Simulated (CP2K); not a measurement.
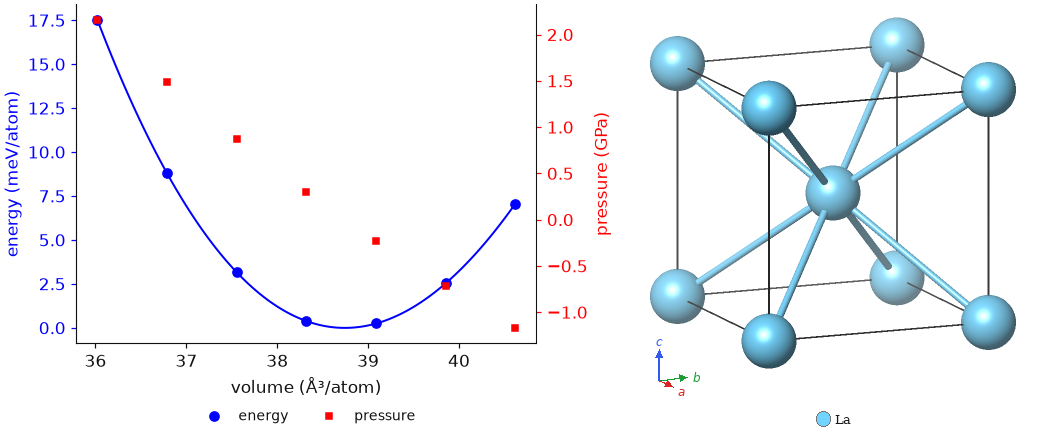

The picture above shows the energy and pressure against volume for La, space group Im-3m (No. 229). The conventional cell is drawn beside the plot.

Starting cell:
```cif
data_structure
_symmetry_space_group_name_H-M 'P 1'
_symmetry_Int_Tables_number 1
_cell_length_a 3.6786
_cell_length_b 3.6786
_cell_length_c 3.6786
_cell_angle_alpha 109.471
_cell_angle_beta 109.471
_cell_angle_gamma 109.471
_cell_volume 38.32
loop_
_atom_site_label
_atom_site_type_symbol
_atom_site_fract_x
_atom_site_fract_y
_atom_site_fract_z
_atom_site_occupancy
La1 La 0.00000 0.00000 0.00000 1
```

How it was computed, with CP2K 2026.2: DFT in Gaussian orbitals with a plane-wave density, no spin polarisation; energies at scaled volumes of the given cell, shape and fractions fixed, counted from the fit's minimum, third-order Birch-Murnaghan fit. Level: PBE.

- k mesh: 9×9×9
- occupations: Fermi–Dirac
- smearing width: 0.05 eV
- potentials: GTH PBE with UZH TZVP basis
- density cutoff: 6123 eV
- program settings: ngrids 5, basis sets La TZVP-MOLOPT-SR-GTH-q11, cutoff ry 450 Ry, rel cutoff ry 60 Ry

### Give the fitted equation-of-state parameters.

A third-order Birch–Murnaghan fit gives V0 = 38.74 Å³/atom, B0 = 26.6 GPa and B′ = 3.1.

### What does the pressure do across the range?

It falls from 2.16 GPa at volume 36.02 Å³/atom to −1.17 GPa at 40.62 Å³/atom, and changes sign near 38.75 Å³/atom.

Timing: the PBE equation of state behind this needed 8.3 min of wall time on one thread of Arm Neoverse V1. The host was shared, so the time is rough.
